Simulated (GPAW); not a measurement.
# The (001) face of hcp Mg (7-atom slab): surface electronic structure, part 2 of 2

How far below the vacuum do the levels of the (001) face of hcp Mg (7-atom slab) lie, and where along the normal do they sit?

What experiments report for this system:
- Work function, clean Mg(0001) work function: 3.84 eV (clean Mg surface, quoted literature value; literature value quoted for comparison; surface orientation of the measured sample not stated explicitly). Quoted in “O adsorption and incipient oxidation of the Mg(0001) surface”, 2003, arxiv:cond-mat/0307038.
- Relaxation, expansion of first interlayer distance relative to bulk spacing: 1.7 % (clean Mg(0001), quoted literature value; literature value quoted for comparison; temperature not stated). Quoted in “O adsorption and incipient oxidation of the Mg(0001) surface”, 2003, arxiv:cond-mat/0307038.

GPAW 26.7.0; DFT, PBEsol, PAW datasets of GPAW, plane waves, scalar-relativistic.

So far, work function, upper face (eV): step 2 (relaxation) 3.74.

**3. Layer-resolved bands, DOS and potential**

The main run: bands along the zone's path, each state's share in the top and middle regions, the DOS and the planar potential.

Contents of run.py:

```python
import json
import numpy as np
from ase import Atoms
from ase.parallel import paropen
from gpaw import GPAW, PW, FermiDirac, Mixer, MixerDif, setup_paths

setup_paths.insert(0, '.')
atoms = Atoms(['Mg', 'Mg', 'Mg', 'Mg', 'Mg', 'Mg', 'Mg'],
              cell=[[3.209, 0.0, 0.0], [1.6045, 2.779076, 0.0], [0.0, 0.0, 29.634248]],
              scaled_positions=[[-0.0, -0.0, 0.76156], [0.666665, 0.666665, 0.674037], [0.0, 0.0, 0.587929], [0.666667, 0.666667, 0.5], [0.0, 0.0, 0.412071], [0.666665, 0.666665, 0.325963], [-0.0, -0.0, 0.23844]],
              pbc=(True, True, True))
params = dict(mode=PW(420),
              xc='PBEsol',
              kpts={'size': (12, 12, 1), 'gamma': True},
              occupations=FermiDirac(0.05),
              nbands=-10,
              maxiter=200,
              txt='gs.txt',
              mixer=Mixer(0.05, 8, 80))
atoms.calc = calc = GPAW(**params)
atoms.get_potential_energy()
ef = calc.get_fermi_level()
nk, ns = len(calc.get_ibz_k_points()), calc.get_number_of_spins()
out = dict(free=atoms.get_potential_energy(force_consistent=True), ef=ef, nel=calc.get_number_of_electrons(), cell=atoms.cell[:], frac=atoms.get_scaled_positions(wrap=False),
           eig=[[calc.get_eigenvalues(k, s) for k in range(nk)] for s in range(ns)], forces=atoms.get_forces(apply_constraint=False))
out['v'] = calc.get_electrostatic_potential().mean(axis=(0, 1))
out['site_potential'] = calc.get_atomic_electrostatic_potentials()
dos = calc.dos(shift_fermi_level=False)
e = ef + np.arange(-30, 12, 0.05)
out['e'], out['dos'] = e - ef, dos.raw_dos(e, width=0.15)
kpts = [[-0.333333, 0.333333, 0.0], [-0.366667, 0.316667, 0.0], [-0.4, 0.3, 0.0], [-0.433333, 0.283333, 0.0], ..., [-0.35, 0.3, 0.0]]  # list cut here
bands = calc.fixed_density(kpts=kpts, symmetry='off', txt='bands.txt', convergence={'bands': -2})
out['band_e'] = [[bands.get_eigenvalues(k, s) for k in range(len(kpts))] for s in range(ns)]
bands.write('bands.gpw', mode='all')
with paropen('out.json', 'w') as f:
    json.dump(out, f, default=lambda a: a.tolist())
```

Command:

```console
gpaw-setup -f PBEsol Mg > setup.log
OMP_NUM_THREADS=1 mpirun -n 2 gpaw python run.py > run.log
```

Numbers of over 12 decimals in the logs are rounded to 6 here.

The program printed:

```text
__  _  _
 | _ |_)|_||  |
 |__||  | ||/\| - 26.7.0

units:  Angstrom and eV
cores:  2
OpenMP: True

Versions:

Paths:
        _gpaw.cpython-312-x86_64-linux-gnu.so

Git-hashes:

OMP_NUM_THREADS: 1

Environment variables:
  GPAW_CPUPY:          False
  GPAW_DEBUG:          False
  GPAW_MPI_BACKEND:    cgpaw
  GPAW_MPI_OPTIONS:    None
  GPAW_NO_C_EXTENSION: False
  GPAW_NO_GPU_MPI:     False
  GPAW_TRACE:          False
  GPAW_USE_GPUS:       False

Input parameters:
  mode=PW(ecut=420.0),
  kpts=MonkhorstPack(size=(12, 12, 1), gamma=True),
  maxiter=200,
  mixer=Pulay(name='pulay', nmaxold=8, beta=0.05, weight=80, sigma=0.015, g_ss=None),
  nbands=-10,
  occupations=Occupations(name='fermi-dirac', width=0.05, fixmagmom=False),
  xc=XC(name='PBEsol')

Diagonalizing LCAO Hamiltonian
Converting LCAO to pw mode

       Mg

                 Mg

       Mg

                 Mg

       Mg

                 Mg

       Mg

Atoms  # Å, Bohr magnetons
|   | symbol |        x |        y |         z |    initial magnetic moments |
|---|--------|----------|----------|-----------|-----------------------------|
| 0 |     Mg | 0.000000 | 0.000000 | 22.568258 | ( 0.0000,  0.0000,  0.0000) |
| 1 |     Mg | 3.208992 | 1.852713 | 19.974580 | ( 0.0000,  0.0000,  0.0000) |
| 2 |     Mg | 0.000000 | 0.000000 | 17.422834 | ( 0.0000,  0.0000,  0.0000) |
| 3 |     Mg | 3.209002 | 1.852718 | 14.817124 | ( 0.0000,  0.0000,  0.0000) |
| 4 |     Mg | 0.000000 | 0.000000 | 12.211414 | ( 0.0000,  0.0000,  0.0000) |
| 5 |     Mg | 3.208992 | 1.852713 |  9.659668 | ( 0.0000,  0.0000,  0.0000) |
| 6 |     Mg | 0.000000 | 0.000000 |  7.065990 | ( 0.0000,  0.0000,  0.0000) |

Unit cell  # Å
| periodic |        x |        y |         z |   lengths |    angles |
|----------|----------|----------|-----------|-----------|-----------|
|      yes | 3.209000 | 0.000000 |  0.000000 |  3.209000 | 90.000000 |
|      yes | 1.604500 | 2.779076 |  0.000000 |  3.209000 | 90.000000 |
|      yes | 0.000000 | 0.000000 | 29.634248 | 29.634248 | 60.000004 |

Number of symmetries: 2
Symmetry operations  # r_c * U_cc + t_c -> r_c
|   | kind |            matrix            |
|---|------|------------------------------|
| 0 |  E   |  1, 0, 0,  0, 1, 0,  0, 0, 1 |
| 1 |  σ   |  1, 0, 0,  0, 1, 0,  0, 0,-1 |

BZ-sampling:
  Number of BZ points: 144
  Number of IBZ points: 74

  Monkhorst-Pack size: [12, 12, 1]
  Monkhorst-Pack shift: [0.041667, 0.041667, 0.0]

K-points  # in reciprocal-cell coordinates
|     |                                coordinates |     weight |
|-----|--------------------------------------------|------------|
|   0 | ( -0.00000000,  -0.00000000,   0.00000000) | 0.00694444 |
|   1 | ( -0.00000000,   0.08333333,   0.00000000) | 0.01388889 |
|   2 | ( -0.00000000,   0.16666667,   0.00000000) | 0.01388889 |
|   3 | ( -0.00000000,   0.25000000,   0.00000000) | 0.01388889 |
|   4 | ( -0.00000000,   0.33333333,   0.00000000) | 0.01388889 |
|   5 | ( -0.00000000,   0.41666667,   0.00000000) | 0.01388889 |
|   6 | ( -0.00000000,   0.50000000,   0.00000000) | 0.00694444 |
|   7 | (  0.08333333,  -0.41666667,   0.00000000) | 0.01388889 |
|   8 | (  0.08333333,  -0.33333333,   0.00000000) | 0.01388889 |
|   9 | (  0.08333333,  -0.25000000,   0.00000000) | 0.01388889 |
| ... |                                            |            |
|  73 | (  0.50000000,   0.50000000,   0.00000000) | 0.00694444 |

Plane wave coefficients: 5259
Cutoff: 420.0 eV

Spin-components: 1 (collinear spins)
Bands:           45
Projectors:      35
Spin-degeneracy: 2
Datatype:        complex128

  Storage: CPU
  Wave functions: 280_199_520 bytes (140_099_760 per core)
  Projectors: 130_759_776 bytes (65_379_888 per core)

Parallelization:
  kpt:    2
  domain: 1
  band:   1

Density:
  Valence electrons: 70.0
  Components: 1
  Grid points: [ 16  16 144]
  Charge: 0.0  # |e|

Potential:
  Grid points: [ 16  16 144]

species:
  Mg:
    name:    Magnesium
    Z:       12.0
    valence: 10
    core:    2
    charge:  0.0  # [|e|]
    compensation charges:
      type: gauss
      rc: 0.33  # [Å]
      lmax: 2
    cutoffs:
      filter: 1.86  # [Å]
      core: 0.54  # [Å]
    projectors
    | kind |    occ | energy [eV] | rcut [Å] |
    |------|--------|-------------|----------|
    |   2s |  2.000 |     -79.588 |    1.090 |
    |   3s |  2.000 |      -4.679 |    1.090 |
    |   2p |  6.000 |     -46.550 |    1.085 |
    |   3p |  0.000 |      -1.306 |    1.085 |
    |    d |        |       0.000 |    1.037 |

    Using partial waves for Mg as LCAO basis

Reference energy: -38063.797320  # eV

eigensolver:
  PPCG
  Converge bands: occupied
  niter=2

density mixing:
  Pulay-Mixer
  Linear mixing parameters: 0.05
  Old densities: 8
  Fourier metric: weight=80, sigma=0.015

occupation numbers:
  Fermi-Dirac:
    width: 0.0500  # eV

poisson solver:
  ecut: 3360.0  # eV

xc functional:
  name: PBEsol with 2 nearest neighbor stencil

Initialization done in: 7.367 s

convergence criteria:
- Maximum [total energy] change in last 3 cyles: 0.0005 eV / valence electron
- Maximum integral of absolute [dens]ity change: 0.0001 electrons / valence electron
- Maximum integral of absolute [eigenst]ate change: 4e-08 eV^2 / valence electron
maximum number of iterations: 200

SCF iterations
|iter     |     time |      energy | eigst |  dens |
|---------|----------|-------------|-------|-------|
|iter:   1|          |  -12.009610 | +0.07 |       |
|iter:   2|          |  -11.984730 | -1.56 | -1.52 |
|iter:   3|          |  -11.960478 | -2.55 | -1.56 |
|iter:   4|          |  -11.923075 | -2.78 | -1.58 |
|iter:   5|          |  -11.901047 | -2.56 | -1.67 |
|iter:   6|          |  -11.915431c| -2.56 | -1.92 |
|iter:   7|          |  -11.896998c| -3.17 | -2.23 |
|iter:   8|          |  -11.895909c| -4.30 | -2.63 |
|iter:   9|          |  -11.893875c| -4.02 | -2.70 |
|iter:  10|          |  -11.893829c| -4.91 | -3.43 |
|iter:  11|          |  -11.893782c| -5.33 | -3.52 |
|iter:  12|          |  -11.893783c| -6.19 | -4.17c|
|iter:  13|          |  -11.893784c| -6.86 | -4.21c|
|iter:  14|          |  -11.893786c| -7.20 | -4.52c|
|iter:  15|          |  -11.893786c| -7.68c| -4.99c|

Converged in 15 steps
SCF loop duration: 142.275 s (9.485 s/step)
Energy contributions relative to reference atoms: (reference = -38063.797320)

Energy contributions:
  Kinetic:         -11.805494
  Coulomb:          19.557114
  Zero:             -0.277059
  External:          0.000000
  Xc:              -19.352652
  Entropy:          -0.031392
  Spinorbit:         0.000000
  ----------------------------
  Free energy:     -11.909482
  Extrapolated:    -11.893786

dipole moment: (-22.945292, -13.247473, 0.000000)  # |e|*Ang

Fermi level: 0.716
Eigenvalues  # (at kpt = [-0.000, -0.000, 0.000])
| band index |      eig [eV] | occ [0-2] |
|------------|---------------|-----------|
|          0 |       -75.300 |     2.000 |
|        ... |               |           |
|         28 |        -6.059 |     2.000 |
|         29 |        -5.770 |     2.000 |
|         30 |        -5.263 |     2.000 |
|         31 |        -4.595 |     2.000 |
|         32 |        -3.756 |     2.000 |
|         33 |        -2.699 |     2.000 |
|         34 |        -1.497 |     2.000 |
|         35 |        -0.480 |     2.000 |
|         36 |         1.048 |     0.003 |
|         37 |         2.406 |     0.000 |
|         38 |         3.502 |     0.000 |
|         39 |         4.449 |     0.000 |
|         40 |         4.590 |     0.000 |
|         41 |         6.178 |     0.000 |
|         42 |         6.219 |     0.000 |
|         43 |         8.359 |     0.000 |
|         44 |         8.401 |     0.000 |

No gap
No difference between direct/indirect transitions

Forces  # eV/Ang
|        x |        y |        z |
|----------|----------|----------|
| -0.00000 | -0.00000 | -0.02610 |  # Mg   0
| -0.00000 | -0.00000 |  0.00056 |  # Mg   1
| -0.00000 | -0.00000 | -0.07551 |  # Mg   2
| -0.00001 | -0.00001 |  0.00000 |  # Mg   3
| -0.00000 | -0.00000 |  0.07551 |  # Mg   4
| -0.00000 | -0.00000 | -0.00056 |  # Mg   5
| -0.00000 | -0.00000 |  0.02610 |  # Mg   6

Force computation time: 0.910  # s

timing:  # [seconds]
  Total:  317.886  # ━━━━━━━━━━━━━━━━━━━━━━━━━━━━━━━━━━━━━━━━━━━━━━━━━━━━━━━━
  Init:     6.941  # ━
  SCF:    142.275  # ━━━━━━━━━━━━━━━━━━━━━━━━━
  Forces:   0.910  #

Max RSS: 562.832  # MiB
```

Wall time 5.3 min (2 MPI ranks of Intel Xeon at 2.80GHz (Skylake/Cascade Lake), shared host); 10 min of CPU time.

This step gave:

* DOS at the Fermi level: 3.753 states/eV/cell

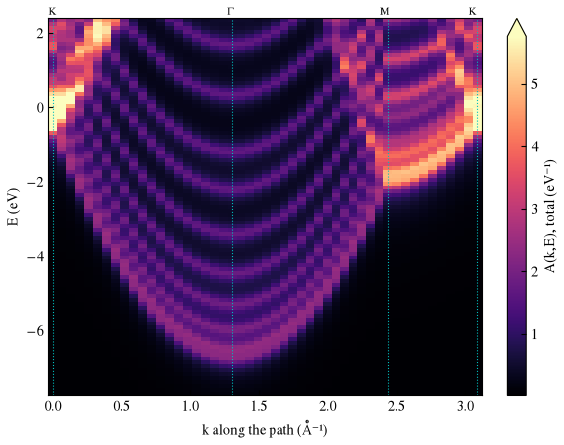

A(k,E), total over k along the path and E. Zero: Fermi level.

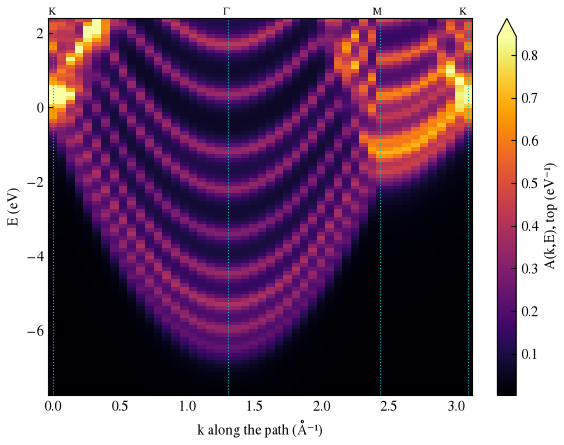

A(k,E), top over k along the path and E. Zero: Fermi level.

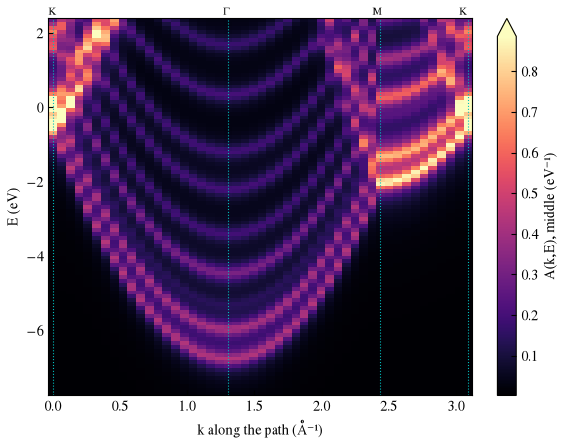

A(k,E), middle over k along the path and E. Zero: Fermi level.

Peaks of A(k,E) at the labelled points: for each region the eleven nearest the zero at most, each over 6 % of that point's highest, and the highest may be left out; weight and spread sum the levels within three half widths or 0.3 eV, so near peaks share levels. Peaks of the spectral function, the first 40 of 55 rows:

| point | weight on | E (eV) | A (1/eV) | weight near the peak | rms spread of levels (eV) |
| --- | --- | --- | --- | --- | --- |
| K | total | -0.3 | 7.798 | 9 | 0.291 |
| K | total | 0.22 | 5.82 | 8 | 0.366 |
| K | total | 1.66 | 3.786 | 4 | 0.254 |
| K | total | 2.08 | 3.383 | 4 | 0.254 |
| K | top | -0.22 | 0.68 | 0.938 | 0.286 |
| K | top | 0.32 | 1.209 | 1.287 | 0.318 |
| K | top | 1.64 | 0.652 | 0.672 | 0.279 |
| K | top | 2.18 | 0.554 | 0.672 | 0.279 |
| K | middle | -0.5 | 1.34 | 1.173 | 0.252 |
| K | middle | 0.08 | 1.056 | 1.508 | 0.328 |
| K | middle | 1.64 | 0.577 | 0.657 | 0.228 |
| K | middle | 2.04 | 0.658 | 0.657 | 0.228 |
| Γ | total | -6.72 | 2.318 | 2 | 0.145 |
| Γ | total | -6.52 | 2.418 | 3 | 0.329 |
| Γ | total | -5.98 | 2.081 | 2 | 0.253 |
| Γ | total | -5.32 | 1.915 | 1 | 0 |
| Γ | total | -4.48 | 1.812 | 1 | 0 |
| Γ | total | -3.42 | 1.752 | 1 | 0 |
| Γ | total | -2.22 | 1.741 | 1 | 0 |
| Γ | total | -1.2 | 1.724 | 1 | 0 |
| Γ | total | 0.34 | 1.694 | 1 | 0 |
| Γ | total | 1.7 | 1.722 | 1 | 0 |
| Γ | top | -6.48 | 0.236 | 0.313 | 0.296 |
| Γ | top | -5.98 | 0.346 | 0.281 | 0.244 |
| Γ | top | -5.32 | 0.394 | 0.215 | 0 |
| Γ | top | -4.48 | 0.354 | 0.197 | 0 |
| Γ | top | -3.42 | 0.301 | 0.17 | 0 |
| Γ | top | -2.22 | 0.342 | 0.197 | 0 |
| Γ | top | -1.2 | 0.359 | 0.209 | 0 |
| Γ | top | 0.34 | 0.354 | 0.208 | 0 |
| Γ | top | 1.7 | 0.425 | 0.25 | 0 |
| Γ | middle | -6.78 | 0.435 | 0.267 | 0.067 |
| Γ | middle | -5.98 | 0.414 | 0.249 | 0.121 |
| Γ | middle | -5.32 | 0.141 | 0.052 | 0 |
| Γ | middle | -4.48 | 0.313 | 0.183 | 0 |
| Γ | middle | -3.42 | 0.195 | 0.109 | 0 |
| Γ | middle | -2.22 | 0.201 | 0.115 | 0 |
| Γ | middle | -1.2 | 0.194 | 0.113 | 0 |
| Γ | middle | 0.34 | 0.201 | 0.12 | 0 |
| Γ | middle | 1.7 | 0.177 | 0.105 | 0 |

The planar mean, electrostatic potential oscillates, so the rows of the table below give means over windows of 2.57 Å about each position, cut where the curve ends. Its maxima inside the range that stand out by 2 % of the span (Å: eV): 8.3: 0.990, 10.9: 0.895, 13.5: 1.05, 16.2: 1.05, 18.7: 0.895, 21.3: 0.990. Its minima: 7.1: -9.91, 9.7: -9.86, 12.2: -9.88, 14.8: -9.97, 17.4: -9.88, 20.0: -9.86, 22.5: -9.91.

From the Fermi level. Planar mean, electrostatic potential against z; means over each step:

| z (Å) | planar mean, electrostatic potential (eV) |
| --- | --- |
| 1.28 | 3.74 |
| 3.85 | 3.65 |
| 6.42 | -2.79 |
| 8.99 | -3.43 |
| 11.56 | -3.52 |
| 14.13 | -3.44 |
| 16.70 | -3.41 |
| 19.27 | -3.51 |
| 21.84 | -3.47 |
| 24.41 | 2.19 |
| 26.98 | 3.73 |

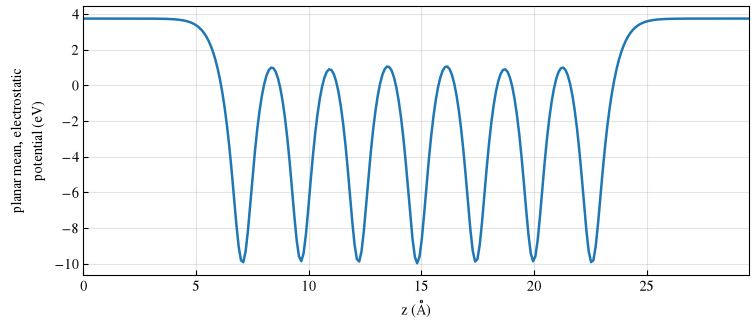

Planar mean, electrostatic potential against z.

The DOS has structure finer than the step of the table below, so its rows give means over 0.5 eV, whole bins alone (the curve runs from -8.05 to 2.25 eV). Peaks (eV: height): -4.25: 2.38, -2.75: 3.01, -1.75: 4.17, -0.85: 3.45, -0.05: 3.90, 1.05: 4.34, 1.85: 4.59.

DOS against E, zero at the Fermi level; means over each step:

| E (eV) | DOS (states/eV/cell) |
| --- | --- |
| -7.5 | 0 |
| -7.0 | 0.0446 |
| -6.5 | 0.540 |
| -6.0 | 0.907 |
| -5.5 | 1.13 |
| -5.0 | 1.66 |
| -4.5 | 1.56 |
| -4.0 | 1.94 |
| -3.5 | 2.00 |
| -3.0 | 2.41 |
| -2.5 | 2.39 |
| -2.0 | 2.66 |
| -1.5 | 2.82 |
| -1.0 | 3.24 |
| -0.5 | 2.98 |
| 0.0 | 3.27 |
| 0.5 | 2.95 |
| 1.0 | 3.75 |
| 1.5 | 3.64 |
| 2.0 | 3.97 |

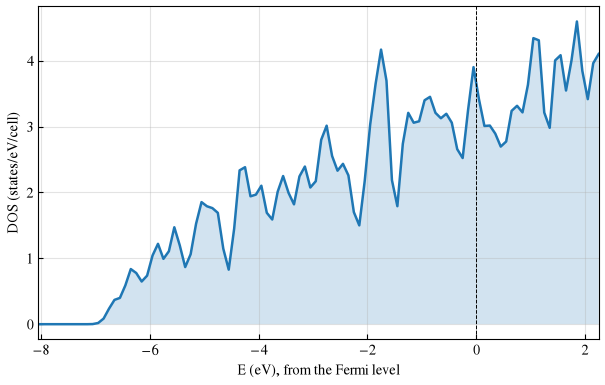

DOS, plotted against E.

Electrostatic potential energy averaged over the atom's compensation charge by atom:

| atom | electrostatic potential energy averaged over the atom's compensation charge (eV) |
| --- | --- |
| Mg1 | -55.7 |
| Mg2 | -55.4 |
| Mg3 | -55.5 |
| Mg4 | -55.5 |
| Mg5 | -55.5 |
| Mg6 | -55.4 |
| Mg7 | -55.7 |

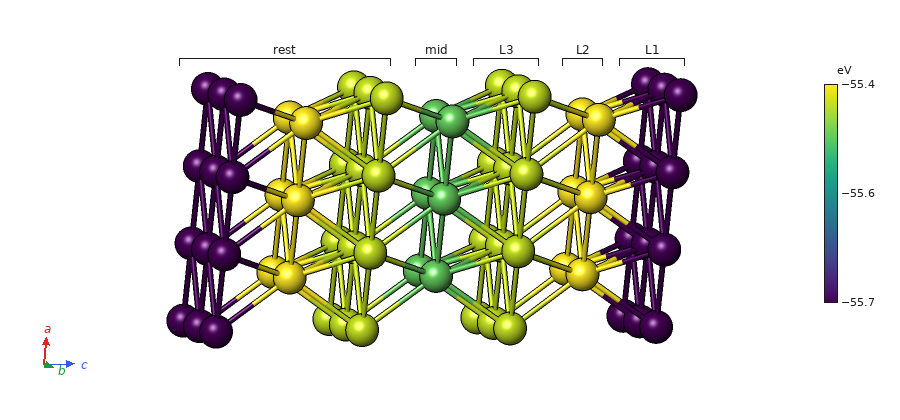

Atoms coloured by electrostatic potential energy averaged over the atom's compensation charge. 3×2×1 cells are drawn. Some periodic images of atoms are drawn too.

States with weight above 0.08 nearest the zero at K of the zone, within the window kept, -6.8 to 2.4 eV (levels that the program groups as degenerate share a row):

| E (eV) | weight, total | weight, top | weight, middle |
| --- | --- | --- | --- |
| -0.52 | 1.00 | 0.03 | 0.25 |
| -0.51 | 1.00 | 0.03 | 0.32 |
| -0.49 | 1.00 | 0.03 | 0.18 |
| -0.28 | 1.00 | 0.08 | 0.01 |
| -0.26 | 1.00 | 0.11 | 0.01 |
| -0.23 | 1.00 | 0.09 | 0.04 |
| 0.04 | 1.00 | 0.07 | 0.37 |
| 0.21 | 1.00 | 0.18 | 0.24 |
| 0.30 | 1.00 | 0.33 | 0.07 |
| 0.46 | 1.00 | 0.29 | 0.03 |

States with weight above 0.08 nearest the zero at Γ of the zone, within the window kept, -6.8 to 2.4 eV (levels that the program groups as degenerate share a row):

| E (eV) | weight, total | weight, top | weight, middle |
| --- | --- | --- | --- |
| -6.78 | 1.00 | 0.03 | 0.25 |
| -6.49 | 1.00 | 0.10 | 0.01 |
| -5.98 | 1.00 | 0.18 | 0.23 |
| -5.31 | 1.00 | 0.21 | 0.05 |
| -4.47 | 1.00 | 0.20 | 0.18 |
| -3.42 | 1.00 | 0.17 | 0.11 |
| -2.21 | 1.00 | 0.20 | 0.12 |
| -1.20 | 1.00 | 0.21 | 0.11 |
| 0.33 | 1.00 | 0.21 | 0.12 |
| 1.69 | 1.00 | 0.25 | 0.10 |

States with weight above 0.08 nearest the zero at M of the zone, within the window kept, -6.8 to 2.4 eV (levels that the program groups as degenerate share a row):

| E (eV) | weight, total | weight, top | weight, middle |
| --- | --- | --- | --- |
| -1.77 | 1.00 | 0.09 | 0.01 |
| -1.74 | 1.00 | 0.10 | 0.02 |
| -1.36 | 1.00 | 0.11 | 0.32 |
| -1.22 | 1.00 | 0.26 | 0.14 |
| -0.88 | 1.00 | 0.25 | 0.04 |
| -0.28 | 1.00 | 0.18 | 0.07 |
| 0.23 | 1.00 | 0.15 | 0.25 |
| 0.36 | 1.00 | 0.22 | 0.12 |
| 1.23 | 1.00 | 0.17 | 0.10 |
| 1.34 | 1.00 | 0.16 | 0.14 |

The largest force component on a free atom is 0.026 eV/Å, so the atoms are at rest for these settings too.

**4. Results**

```
work function : 3.74 eV
```

The Fermi level of the (001) face of hcp Mg (7-atom slab) lies 3.74 eV below the vacuum. No level with weight over 0.3 between −3.0 and 2.4 eV at the labelled points has over 36 % of its weight in the top region and under 6 % in the middle, the test used here for a surface state; levels near these limits can still be surface states of a thicker slab. Against experiment, the work function is 3.74 eV here and 3.84 eV measured (quoted in “O adsorption and incipient oxidation of the Mg(0001) surface”, 2003, arxiv:cond-mat/0307038), 0.10 eV lower in the calculation. Small or evenly spaced maxima in the DOS and spectra can be ripples of the k-mesh or the slab's few quantum-well levels.

[Logs are printed without paths, hosts, clocks, repeated set-up lines and the standing remarks that a program may print on its own settings, such as how far it seeks lower states.]

[Hosts, paths, dates, database ids (printed as entryN), source tags and the programs' standing remarks are cut or masked in the printed files.]

[Maps of the electrostatic potential energy from the unnamed code leave out the sawtooth potential of an applied field or a dipole correction, so their vacuum need not be flat; work functions include it.]
